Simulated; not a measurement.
# TiO2: properties at the relaxed cell

This session takes TiO2 and sets out to compare with the cell as listed, compute the optical spectrum and measure the bulk modulus from energies at several volumes.

Method: DFT r2SCAN, scalar-relativistic, plane waves, PAW.

## (1) The structure to begin with

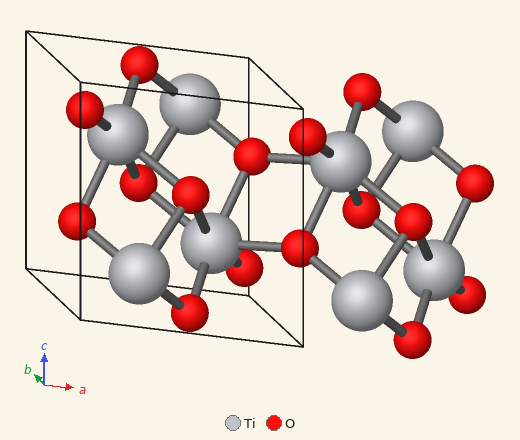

The starting structure, seen slightly off an axis (titanium light grey, oxygen red). 2×1×1 cells are drawn.

As a file:

```cif
data_structure
_symmetry_space_group_name_H-M 'P2_1/c'
_symmetry_Int_Tables_number 14
_cell_length_a 4.8040
_cell_length_b 4.8661
_cell_length_c 5.0407
_cell_angle_alpha 90.000
_cell_angle_beta 99.878
_cell_angle_gamma 90.000
_cell_volume 116.09
loop_
_atom_site_label
_atom_site_type_symbol
_atom_site_symmetry_multiplicity
_atom_site_Wyckoff_symbol
_atom_site_fract_x
_atom_site_fract_y
_atom_site_fract_z
_atom_site_occupancy
Ti1 Ti 4 e 0.27700 0.44551 0.71454 1
O1 O 4 e 0.44631 0.74203 0.96336 1
O2 O 4 e 0.06350 0.32231 0.35224 1
```

It goes back to an entry of the Materials Project, which need not be the stable form.

It is the result of an earlier relaxation at this level (volume 9.67 Å³/atom; gap on the mesh: 2.70 eV).

## (2) Back to the database's cell

input.yaml

```yaml
crystal:
  lattice:
    - [4.8126997814, 0.0, 0.0]
    - [0.0, 4.87188446, 0.0]
    - [-0.8628854487, 0.0, 4.9665942755]
  atoms:
    - { symbol: Ti, position: [0.27743526, 0.44719164, 0.71314827] }
    - { symbol: Ti, position: [0.72256474, 0.94719164, 0.78685173] }
    - { symbol: Ti, position: [0.72256474, 0.55280836, 0.28685173] }
    - { symbol: Ti, position: [0.27743526, 0.05280836, 0.21314827] }
    - { symbol: O, position: [0.44536099, 0.74236826, 0.96677186] }
    - { symbol: O, position: [0.55463901, 0.24236826, 0.53322814] }
    - { symbol: O, position: [0.55463901, 0.25763174, 0.03322814] }
    - { symbol: O, position: [0.44536099, 0.75763174, 0.46677186] }
    - { symbol: O, position: [0.06383822, 0.32303448, 0.35155674] }
    - { symbol: O, position: [0.93616178, 0.82303448, 0.14844326] }
    - { symbol: O, position: [0.93616178, 0.67696552, 0.64844326] }
    - { symbol: O, position: [0.06383822, 0.17696552, 0.85155674] }
basis:
  ecutwfc: 500
kpoints:
  mp_grid: { grid: [6, 6, 6] }
hamiltonian:
  xc: r2scan
scf:
  occupations: { method: gaussian, width: 0.02 }
output:
  forces: true
  stress: true
  eigenvalues: true
  populations: true
  write_density: true
  write_potential: true
  elf: true
  volumetric_format: npy
```

Run with:

```
$ dft run input.yaml --threads 2 --pin off --max-ram 5120MiB --backend cpu --events-out ev --progress --plain --runs-dir out
```

What it wrote (excerpt; [...] marks lines left out):

```text
Warning: RAYON_NUM_THREADS=2 ignored (pool sized by the plan → 2); use --threads N
[...]
Pseudopotentials: kind: paw
Pseudopotential: Ti, paw, valence charge 12, recommended cutoff 500 eV (meta_gga), Ti.paw
Pseudopotential: O, paw, valence charge 6, recommended cutoff 500 eV (meta_gga), O.paw
Functional definition: r2SCAN
[...]
Crystal: 12 atoms, lattice volume = 116.451 Å³
Basis set: ecut = 500 eV, 2955 PW (Γ), exchange–correlation on 144×144×160 points (64 copies of the dense FFT grid, shifted against one another)
Bands: 60, of which v1, the nominal top of the filled ones, is band 48 counted from 1 (47 counted from 0)
Symmetry: 4 space group operations
[...]
  atom   6  O     -0.04773317    -0.02461709     0.04332284
  atom   7  O     -0.04773317     0.02461709     0.04332284
  atom   8  O      0.04773317     0.02461709    -0.04332284
[...]
--- Stress (GPa, compression-positive) ---
       -1.714161       0.000000      -0.060796
        0.000000      -1.499234       0.000000
       -0.060790       0.000000      -1.312590
  P = ⅓ Tr σ = -1.5087 GPa (-15.087 kbar)
--- Band table (eV; the first three rows and the last of 80) ---
[...]
--- Löwdin populations: 12 sites ---
  site symbol       q [e]
     0     Ti     10.5751
     1     Ti     10.5751
     2     Ti     10.5751
     3     Ti     10.5751
     4      O      6.7081
     5      O      6.7081
     6      O      6.7081
     7      O      6.7081
     8      O      6.6336
     9      O      6.6336
    10      O      6.6336
    11      O      6.6336
  spilling = 0.003469 (of n_electrons = 96.000000)
```

Wall time 98 s (2 threads of AMD EPYC (Zen 3), shared host); peak memory 0.94 GiB.

By site:

```tsv
atom	Löwdin electrons
Ti1	10.58
Ti2	10.58
Ti3	10.58
Ti4	10.58
O5	6.71
O6	6.71
O7	6.71
O8	6.71
O9	6.63
O10	6.63
O11	6.63
O12	6.63
```

The Löwdin counts miss 0.33 of the 96 electrons, which the atomic orbitals do not span, so they are no charges.

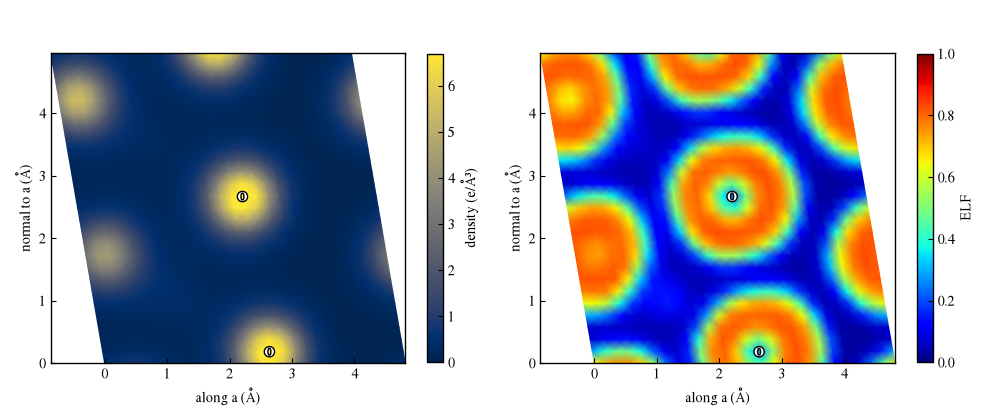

Density (left) and ELF (right) in a lattice plane of the grid's cell (edges 4.81 and 5.04 Å, at 0.242 of the third edge), which holds O. Only atoms in the plane are labelled; the density scale stops at 6.70 e/Å³. Both are smooth fields of the valence electrons: close to the nuclei they are not physical.

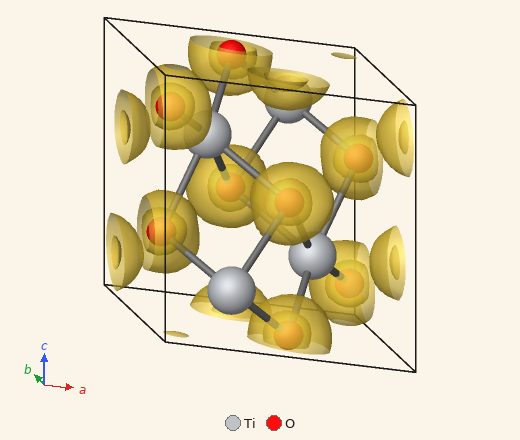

Surface of ELF = 0.77, drawn in one cell.

Outside the cores ELF peaks at 0.85 in the shell around O, 0.6 Å from O; 0.83 beside O, off the lines to its neighbours, 0.7 Å from O.

## (3) The listed cell with its atoms relaxed

Edit input.yaml of step 2 so:

```diff
@@ -30,6 +30,5 @@
   eigenvalues: true
-  populations: true
-  write_density: true
-  write_potential: true
-  elf: true
-  volumetric_format: npy
+relax:
+  adjacent_minimum: "off"
+  f_tol: 0.01
+  max_steps: 40
```

Run with:

```
$ dft run input.yaml --threads 2 --pin off --max-ram 5120MiB --backend cpu --events-out ev --progress --plain --runs-dir out
```

What it wrote (excerpt; [...] marks lines left out):

```text
Warning: output.stress: scf.convergence.dr2_threshold = 1e-7 eV (the SCF's general default) is looser than the 1.2e-9 eV advised for a printed stress (1e-10 eV for each atom of the cell: 12). What an SCF threshold leaves in a stress goes as its square root, and in the free energy as the [...]
Warning: RAYON_NUM_THREADS=2 ignored (pool sized by the plan → 2); use --threads N
[...]
[... 3 set-up lines as earlier in the session ...]
[...]
    - { symbol: O, position: [0.44675662708071207, 0.7420250624662061, 0.9626435977355481] }
    - { symbol: O, position: [0.553243372919288, 0.2420250624662063, 0.5373564022644518] }
    - { symbol: O, position: [0.553243372919288, 0.25797493753379364, 0.03735640226445189] }
    - { symbol: O, position: [0.446756627080712, 0.7579749375337937, 0.4626435977355481] }
    - { symbol: O, position: [0.06359914874781501, 0.32236032715880814, 0.3525396964925139] }
    - { symbol: O, position: [0.9364008512521848, 0.822360327158808, 0.1474603035074861] }
    - { symbol: O, position: [0.936400851252185, 0.6776396728411916, 0.6474603035074861] }
    - { symbol: O, position: [0.06359914874781501, 0.17763967284119184, 0.8525396964925139] }
```

Wall time 5.4 min (2 threads of AMD EPYC (Zen 3), shared host); peak memory 0.96 GiB.

The steps of the relaxation:

```csv
step,E - E(step 1) (eV/cell),largest force component (eV/Å)
1,0.0000,0.0856
2,-0.0016,0.0665
3,-0.0041,0.0307
4,-0.0053,0.0075
5,-0.0053,0.0075
```

Step 1 is the start.

## (4) Optical spectrum

input.yaml

```yaml
crystal:
  lattice:
    - [4.8040124759, 0.0, -0.0016561622]
    - [0.0, 4.8661213081, 0.0]
    - [-0.8630369928, 0.0, 4.9662637556]
  atoms:
    - { symbol: Ti, position: [0.2770023645, 0.4455126414, 0.7145424965] }
    - { symbol: Ti, position: [0.7229976355, 0.9455126414, 0.7854575035] }
    - { symbol: Ti, position: [0.7229976355, 0.5544873586, 0.2854575035] }
    - { symbol: Ti, position: [0.2770023645, 0.0544873586, 0.2145424965] }
    - { symbol: O, position: [0.4463054598, 0.7420254003, 0.9633571886] }
    - { symbol: O, position: [0.5536945402, 0.2420254003, 0.5366428114] }
    - { symbol: O, position: [0.5536945402, 0.2579745997, 0.0366428114] }
    - { symbol: O, position: [0.4463054598, 0.7579745997, 0.4633571886] }
    - { symbol: O, position: [0.0635040139, 0.3223115323, 0.3522448144] }
    - { symbol: O, position: [0.9364959861, 0.8223115323, 0.1477551856] }
    - { symbol: O, position: [0.9364959861, 0.6776884677, 0.6477551856] }
    - { symbol: O, position: [0.0635040139, 0.1776884677, 0.8522448144] }
basis:
  ecutwfc: 500
kpoints:
  mp_grid: { grid: [6, 6, 6] }
hamiltonian:
  xc: r2scan
scf:
  occupations: { method: gaussian, width: 0.02 }
  n_extra_bands: 48
output:
  forces: false
  stress: false
  eigenvalues: true
  optics: { e_range: [0, 14], sigma: 0.1, nscf_kmesh: { grid: [9, 9, 9] } }
checkpoint:
  read: start.run
  write: ck
  compress: false
  write_wavefunctions: false
  write_every: 100000
```

Run with:

```
$ dft run input.yaml --threads 2 --pin off --max-ram 5120MiB --backend cpu --events-out ev --progress --plain --runs-dir out
```

What it wrote:

```text
Warning: RAYON_NUM_THREADS=2 ignored (pool sized by the plan → 2); use --threads N
scf.n_extra_bands = 48 over 48 filled bands (N_el = 96.0): the run solves 96 bands
Engine: dft, x86_64-unknown-linux-gnu
[... 4 set-up lines as earlier in the session ...]
  parameter k0 = 0.174
  parameter k1 = 0.065
  parameter a1 = 4.9479
  exchange = r2scan_x(k0 = k0, k1 = k1, a1 = a1)
  correlation = r2scan_c
Crystal: 12 atoms, lattice volume = 116.089 Å³
Basis set: ecut = 500 eV, 2947 PW (Γ), exchange–correlation on 144×144×160 points (64 copies of the dense FFT grid, shifted against one another)
Bands: 96, of which v1, the nominal top of the filled ones, is band 48 counted from 1 (47 counted from 0)
[... 1 set-up line as earlier in the session ...]
Space group: P21/c (ITA 14), of the structure as read, at distance tolerance 4.9e-5 Å
k-points: 80 of 216
Non-local potential: Ti, projectors of the file, l = 0: 3, l = 1: 2, l = 2: 3, l = 3: 1
Non-local potential: O, projectors of the file, l = 0: 2, l = 1: 2, l = 2: 1
PAW form: soft (Blöchl's): semilocal exchange-correlation on the pseudo side does not see the compensation charge
PAW frozen core: Ti, regenerated for the run's functional (the file was generated under x = pbe(κ = 0.804, μ = 0.2195149727645171), c = pbe(β = 0.06672455060314922))
PAW frozen core: O, regenerated for the run's functional (the file was generated under x = pbe(κ = 0.804, μ = 0.2195149727645171), c = pbe(β = 0.06672455060314922))
PAW one-centre angular grid: Ti, 590 points (default); XC on 160 Gauss nodes
PAW one-centre angular grid: O, 302 points (default); XC on 160 Gauss nodes
Initial density: read from a saved state, or passed on in memory by an earlier SCF of this step, an earlier step, the calling program or the single point that the run made first
Stability of the state it starts from, as read at its close in the unpolarized treatment: not read negative (Ritz values of 1 − χ₀K, real part plus size of imaginary part, from 1.0 to 1.1, by its mixing steps under the symmetry group of the SCF that read it)
Initial wavefunctions: pseudopotential atomic-orbital guess
Functional: x = r2scan, c = r2scan; τ floored in thin density (d = 2e-4 eV/Å³)
iter 1 solved again at ethr=8.12e-9 eV; its pass at ethr=3.10e-3 eV (dr2=7.79e-6 eV) is discarded
SCF iter   1: F=—  HF=-14584.836777 eV  |F-HF|=—  |Δ(HF+E_count)|=         —  Δρ=7.90e-6  dr2=7.86e-8  dr2_τ=5.33e-9  ethr=8.12e-9  ⟨swp⟩=5.7  Hψ=54596  notcnv=0
preconditioner: auto → Resta (q_TF=auto, 2.643 Å⁻¹)  ε∞=2.9  [insulator: Δε(μ)=2.698 eV  Ē_g=19.846 eV  σ=0.020 eV  W_gap=1.00  n_scr=30 (ndim 8)  ℏωp=27.6 eV  f_vac=0.025  D(μ)=0.00/eV (n_scr^D=0)  ε∞_Penn≈2.9]
SCF iter   2: F=—  HF=-14584.836776 eV  |F-HF|=—  |Δ(HF+E_count)|=   7.03e-7  Δρ=5.56e-6  dr2=2.99e-8  dr2_τ=6.01e-9  ethr=8.19e-11  ⟨swp⟩=2.6  Hψ=10322  notcnv=0
SCF iter   3: F=—  HF=-14584.836776 eV  |F-HF|=—  |Δ(HF+E_count)|=   2.81e-9  Δρ=2.25e-6  dr2=5.76e-9  dr2_τ=3.29e-10  ethr=3.12e-11  ⟨swp⟩=1.0  Hψ=7638  notcnv=0
SCF iter   4: F=—  HF=-14584.836776 eV  |F-HF|=—  |Δ(HF+E_count)|=   2.28e-9  Δρ=9.76e-7  dr2=1.14e-9  dr2_τ=1.35e-10  ethr=6.00e-12  ⟨swp⟩=2.6  Hψ=9834  notcnv=0
SCF iter   5: F=—  HF=-14584.836776 eV  |F-HF|=—  |Δ(HF+E_count)|=  9.82e-11  Δρ=1.70e-7  dr2=2.93e-11  dr2_τ=5.18e-12  ethr=1.19e-12  ⟨swp⟩=1.0  Hψ=7638  notcnv=0
SCF iter   6: F=-14584.836776 eV  HF=-14584.836776 eV  |F-HF|=7.28e-12  |Δ(HF+E_count)|=  1.82e-12  Δρ=6.17e-8  dr2=2.66e-12  dr2_τ=4.36e-13  ethr=1.00e-12  ⟨swp⟩=3.1  Hψ=14055  notcnv=0
SCF 1 converged in 6 iterations: F = -14584.836776 eV  dr2 = 2.66e-12
NSCF: frozen V_eff on 205 k-points
Optics k sum: 0 of 205 k-points
[...]
```

Wall time 11 min (2 threads of AMD EPYC (Zen 3), shared host).

start.run is the saved state of the run that this one goes on from.

The run hit its time limit, so its numbers aren't used.

[end of part 1 of 3]
